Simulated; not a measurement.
# Cl2H2O2Sn: one molecule under many settings, part 2 of 2

Gaussian basis; the settings change from run to run. Earlier steps stand in the parts before.

### 6 RPA/def2-mTZVP

Options: density fitting with def2-universal-jkfit.

File in.yaml:

```yaml
crystal:
  periodic: [false, false, false]
  atoms:
    - {symbol: O, position_ang: [-1.077603, 0.059080, 1.210040]}
    - {symbol: Sn, position_ang: [0.011690, 0.028840, -0.393172]}
    - {symbol: O, position_ang: [1.509736, -1.126977, -0.009546]}
    - {symbol: Cl, position_ang: [-1.101737, -0.825392, -2.201872]}
    - {symbol: Cl, position_ang: [0.673816, 2.173524, -0.901622]}
    - {symbol: H, position_ang: [-1.588494, 0.867229, 1.312592]}
    - {symbol: H, position_ang: [1.633793, -1.244403, 0.937780]}
basis:
  gaussian: {orbitals: def2-mTZVP, fitting: {mean_field: def2-universal-jkfit}}
hamiltonian: {xc: {name: HF}}
correlation: {method: rpa}
```

Command:

```
dft run in.yaml --threads 4 --pin off --events-out ev --progress --plain --max-ram 10444MiB
```

Log:

```text
Functional definition: HF
  name "HF"
  cite "Fock, Z. Phys. 61, 126 (1930) doi:10.1007/BF01340294"
  parent pbe
  exchange = exact_x
  correlation = 0
664 factors; integrals over basis functions are off by at most 8.8e-1 eV
mean field evaluation 1: about -34919.2886 eV, gradient 5.2e1 eV
mean field evaluation 2: about -34921.7709 eV, gradient 3.8e1 eV
mean field evaluation 4: about -34924.0828 eV, gradient 8.7e-1 eV
mean field -34924.08536273 eV, -1283.4364646851 hartree, gradient 1.7e-6 eV, S^2 0.000000; 0 other end points of the search recorded, 0 dependent functions left out
16 core orbitals not correlated: weight in the atoms' cores, before any rotation towards them, 1.000 or more for the frozen orbitals, at most 0.000 for the correlated occupied ones
reference -34924.08536273 eV, -1283.4364646851 hartree; 21, 21 occupied and 97, 97 virtual orbitals, 664 factors
Total energy: -34948.39162357 eV, -1284.3297032956 hartree
```

Wall time 0.55 s (4 threads of Intel Xeon Platinum 8488C, shared host).

### 7 revPBE/x2c-TZVPPall

Set apart from the defaults: D3(BJ) with three-body dispersion, high accuracy, the search for lower states set to full.

Changes to in.yaml since step 6:

```diff
@@ -11,4 +11,5 @@
 basis:
-  gaussian: {orbitals: def2-mTZVP, fitting: {mean_field: def2-universal-jkfit}}
-hamiltonian: {xc: {name: HF}}
-correlation: {method: rpa}
+  gaussian: {orbitals: x2c-TZVPPall}
+hamiltonian: {xc: {name: revPBE}, dispersion: d3bjatm}
+accuracy: high
+scf: {lower_state_search: full}
```

Same command.

Log:

```text
Functional definition: revPBE
  name "revPBE"
  cite "Zhang & Yang, Phys. Rev. Lett. 80, 890 (1998) doi:10.1103/PhysRevLett.80.890"
  cite "Perdew, Burke & Ernzerhof, Phys. Rev. Lett. 77, 3865 (1996) doi:10.1103/PhysRevLett.77.3865"
  parameter kappa = 1.245
  parameter beta = 0.06672455060314922
  exchange = pbe_x(kappa = kappa, mu = beta*pi^2/3)
  correlation = pbe_c(beta = beta)
3896 factors; integrals over basis functions are off by at most 5.3e-8 eV
mean field evaluation 1: about -197309.6340 eV, gradient 9.1e1 eV
mean field evaluation 2: about -197309.6329 eV, gradient 9.1e1 eV
mean field evaluation 4: about -197319.7467 eV, gradient 3.7e1 eV
mean field evaluation 8: about -197323.2051 eV, gradient 1.9e0 eV
mean field evaluation 16: about -197323.2120 eV, gradient 3.3e-3 eV
mean field -197323.21203541 eV, -7251.4942918242 hartree, gradient 2.0e-8 eV, S^2 0.000000; 0 other end points of the search recorded, 0 dependent functions left out
reference -197323.21203972 eV, -7251.4942919828 hartree; 51, 51 occupied and 183, 183 virtual orbitals, 3896 factors
Total energy: -197323.61407463 eV, -7251.5090664933 hartree
Relativity: scalar
```

It took 5.5 s on 4 threads of Intel Xeon Platinum 8488C, shared host; peak memory 1.2 GiB.

### 8 BLYP/def2-SVPD

This run has finite nuclei.

Changes to in.yaml since step 7:

```diff
@@ -11,5 +11,3 @@
 basis:
-  gaussian: {orbitals: x2c-TZVPPall}
-hamiltonian: {xc: {name: revPBE}, dispersion: d3bjatm}
-accuracy: high
-scf: {lower_state_search: full}
+  gaussian: {orbitals: def2-SVPD, nuclear_model: gaussian}
+hamiltonian: {xc: {name: BLYP}}
```

Same command.

Log:

```text
Functional definition: BLYP
  name "BLYP"
  cite "Becke, Phys. Rev. A 38, 3098 (1988) doi:10.1103/PhysRevA.38.3098"
  cite "Lee, Yang & Parr, Phys. Rev. B 37, 785 (1988) doi:10.1103/PhysRevB.37.785"
  parameter beta = 0.0042
  parameter a = 0.04918
  parameter b = 0.132
  parameter c = 0.2533
  parameter d = 0.349
  exchange = b88_x(beta = beta)
  correlation = lyp_c(a = a, b = b, c = c, d = d)
1403 factors; their error is unknown
mean field evaluation 1: about -34978.2375 eV, gradient 9.2e1 eV
mean field evaluation 2: about -34824.4308 eV, gradient 2.4e2 eV
mean field evaluation 4: about -34992.0289 eV, gradient 2.6e1 eV
mean field evaluation 8: about -34993.7896 eV, gradient 1.7e-1 eV
mean field evaluation 16: about -34993.7524 eV, gradient 2.2e-3 eV
mean field -34993.75240882 eV, -1285.9966814067 hartree, gradient 1.4e-5 eV, S^2 0.000000; 0 other end points of the search recorded, 0 dependent functions left out
reference -34993.75278213 eV, -1285.9966951258 hartree; 37, 37 occupied and 111, 111 virtual orbitals, 1403 factors
Total energy: -34993.75278213 eV, -1285.9966951258 hartree
```

Run time: 0.9 s. Hardware: 4 threads of Intel Xeon Platinum 8488C, shared host.

### 9 rPW86-PBE/def2-SVP

This run has a point charge of 0.50 e beside it, high accuracy.

Changes to in.yaml since step 8:

```diff
@@ -11,3 +11,5 @@
 basis:
-  gaussian: {orbitals: def2-SVPD, nuclear_model: gaussian}
-hamiltonian: {xc: {name: BLYP}}
+  gaussian: {orbitals: def2-SVP, point_charges: [{charge: 0.50, position_ang: [5.128, -0.441, -0.521]}]}
+hamiltonian: {xc: {name: rPW86-PBE}}
+accuracy: high
+output: {forces: true}
```

Launched as before.

Log:

```text
Functional definition: rPW86-PBE
  name "rPW86-PBE"
  cite "Murray, Lee & Langreth, J. Chem. Theory Comput. 5, 2754 (2009) doi:10.1021/ct900365q"
  cite "Perdew, Burke & Ernzerhof, Phys. Rev. Lett. 77, 3865 (1996) doi:10.1103/PhysRevLett.77.3865"
  parent pbe
  exchange = rpw86_x
  correlation = pbe_c
2161 factors; integrals over basis functions are off by at most 3.5e-9 eV
mean field evaluation 1: about -35015.3401 eV, gradient 8.6e1 eV
mean field evaluation 2: about -34874.8802 eV, gradient 2.3e2 eV
mean field evaluation 4: about -35027.2904 eV, gradient 2.3e1 eV
mean field evaluation 8: about -35028.6907 eV, gradient 1.1e-1 eV
mean field evaluation 16: about -35028.6869 eV, gradient 4.8e-5 eV
mean field -35028.68694057 eV, -1287.2805017693 hartree, gradient 2.9e-8 eV, S^2 0.000000; 0 other end points of the search recorded, 0 dependent functions left out
the calculation of the forces begins
reference -35028.68695384 eV, -1287.2805022567 hartree; 37, 37 occupied and 63, 63 virtual orbitals, 2161 factors
Total energy: -35028.68695384 eV, -1287.2805022567 hartree
Atom 0 at    -1.077603     0.059080     1.210040 Å, force    -0.276745    -0.691930     1.112071 eV/Å
Atom 1 at     0.011690     0.028840    -0.393172 Å, force    -0.588709     0.384928    -0.326828 eV/Å
Atom 2 at     1.509736    -1.126977    -0.009546 Å, force     1.441934    -0.832209    -0.417573 eV/Å
Atom 3 at    -1.101737    -0.825392    -2.201872 Å, force    -0.484155    -0.451932    -0.886456 eV/Å
Atom 4 at     0.673816     2.173524    -0.901622 Å, force     0.443111     1.060238    -0.257442 eV/Å
Atom 5 at    -1.588494     0.867229     1.312592 Å, force    -0.427662     0.655178     0.051723 eV/Å
Atom 6 at     1.633793    -1.244403     0.937780 Å, force    -0.048736    -0.112235     0.752842 eV/Å
Dipole moment:    -0.240607     0.170147     0.376237 e Å
```

Run time: 3.8 s. Hardware: 4 threads of Intel Xeon Platinum 8488C, shared host; peak memory 0.43 GiB.

Largest force 1.716 eV/Å, dipole 2.30 D.

### 10 RPBE/def2-SVPD

Options: density fitting with def2-universal-jkfit, D3(BJ) with three-body dispersion.

Changes to in.yaml since step 9:

```diff
@@ -11,5 +11,4 @@
 basis:
-  gaussian: {orbitals: def2-SVP, point_charges: [{charge: 0.50, position_ang: [5.128, -0.441, -0.521]}]}
-hamiltonian: {xc: {name: rPW86-PBE}}
-accuracy: high
+  gaussian: {orbitals: def2-SVPD, fitting: {mean_field: def2-universal-jkfit}}
+hamiltonian: {xc: {name: RPBE}, dispersion: d3bjatm}
 output: {forces: true}
```

The command is unchanged.

Log:

```text
Functional definition: RPBE
  name "RPBE"
  cite "Hammer, Hansen & Nørskov, Phys. Rev. B 59, 7413 (1999) doi:10.1103/PhysRevB.59.7413"
  cite "Perdew, Burke & Ernzerhof, Phys. Rev. Lett. 77, 3865 (1996) doi:10.1103/PhysRevLett.77.3865"
  parameter kappa = 0.804
  parameter beta = 0.06672455060314922
  exchange = rpbe_x(kappa = kappa, mu = beta*pi^2/3)
  correlation = pbe_c(beta = beta)
664 factors; integrals over basis functions are off by at most 1.8e-1 eV
mean field evaluation 1: about -34981.0737 eV, gradient 8.6e1 eV
mean field evaluation 2: about -34846.3334 eV, gradient 2.3e2 eV
mean field evaluation 4: about -34993.5060 eV, gradient 2.2e1 eV
mean field evaluation 8: about -34994.8393 eV, gradient 1.2e-1 eV
mean field evaluation 16: about -34994.8443 eV, gradient 2.5e-4 eV
mean field -34994.84427834 eV, -1286.0368068718 hartree, gradient 4.8e-5 eV, S^2 0.000000; 0 other end points of the search recorded, 0 dependent functions left out
the calculation of the forces begins
reference -34994.84433040 eV, -1286.0368087848 hartree; 37, 37 occupied and 111, 111 virtual orbitals, 664 factors
Total energy: -34996.25678243 eV, -1286.0887154395 hartree
Atom 0 at    -1.077603     0.059080     1.210040 Å, force    -0.484834    -0.524330     1.186203 eV/Å
Atom 1 at     0.011690     0.028840    -0.393172 Å, force    -0.152993     0.407604    -0.497424 eV/Å
Atom 2 at     1.509736    -1.126977    -0.009546 Å, force     1.086720    -0.879611    -0.341797 eV/Å
Atom 3 at    -1.101737    -0.825392    -2.201872 Å, force    -0.459929    -0.366817    -0.794674 eV/Å
Atom 4 at     0.673816     2.173524    -0.901622 Å, force     0.268935     0.889908    -0.229712 eV/Å
Atom 5 at    -1.588494     0.867229     1.312592 Å, force    -0.338721     0.529652     0.050540 eV/Å
Atom 6 at     1.633793    -1.244403     0.937780 Å, force     0.080822    -0.056406     0.626864 eV/Å
Dipole moment:    -0.098314     0.132209     0.346539 e Å
```

Run time: 0.7 s. Hardware: 4 threads of Intel Xeon Platinum 8488C, shared host.

Largest force 1.439 eV/Å, dipole 1.84 D.

### 11 The runs in one table

```
              level  charge  multiplicity               geometry  functions  energy (eV)    time
wB97X-V/def2-mTZVPP       0             1                relaxed        148   -35003.452   3.6 s
 SVWN5/ANO-RCC-VTZP       1             2  relaxed, point charge        224  -197040.919    17 s
  r2SCANh/def2-TZVP       0             1                relaxed        198   -35007.642   4.8 s
    HSE06/def2-SVPD       0             1   shaken, point charge        148   -34982.747   1.9 s
     RPA/def2-mTZVP       0             1                relaxed        134   -34948.392  0.55 s
revPBE/x2c-TZVPPall       0             1                relaxed        234  -197323.614   5.5 s
     BLYP/def2-SVPD       0             1                relaxed        148   -34993.753   0.9 s
 rPW86-PBE/def2-SVP       0             1  relaxed, point charge        100   -35028.687   3.8 s
     RPBE/def2-SVPD       0             1                relaxed        148   -34996.257   0.7 s
```

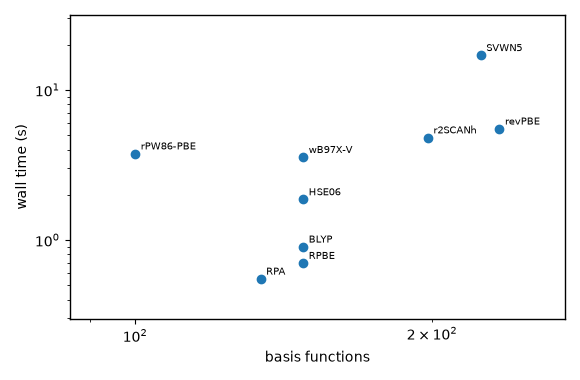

Wall time against the number of basis functions (shared host).

### 12 Summary of results

The summary covers parts 1 to 2.

```
                                         quantity                     value
                                             runs                         9
                                         quickest    RPA/def2-mTZVP, 0.55 s
                                          slowest  SVWN5/ANO-RCC-VTZP, 17 s
spread of total energies, same state and geometry               162375.2 eV
                  dipole, same state and geometry            1.84 to 1.93 D
```

In words: SVWN5/ANO-RCC-VTZP took 31 times as long as RPA/def2-mTZVP. The jobs differ in tasks and options as well as level. The totals spread over 162375 eV; they can't be compared across methods or bases. Some of these runs are scalar-relativistic and others not, which shifts the totals of all-electron atoms past neon by eV; core potentials, where a basis has them, take the core out of the total altogether. At the PBE0-D4/def2-TZVP geometry and in the same state, runs without warnings or point charges leave forces up to 1.44 eV/Å (RPBE/def2-SVPD).
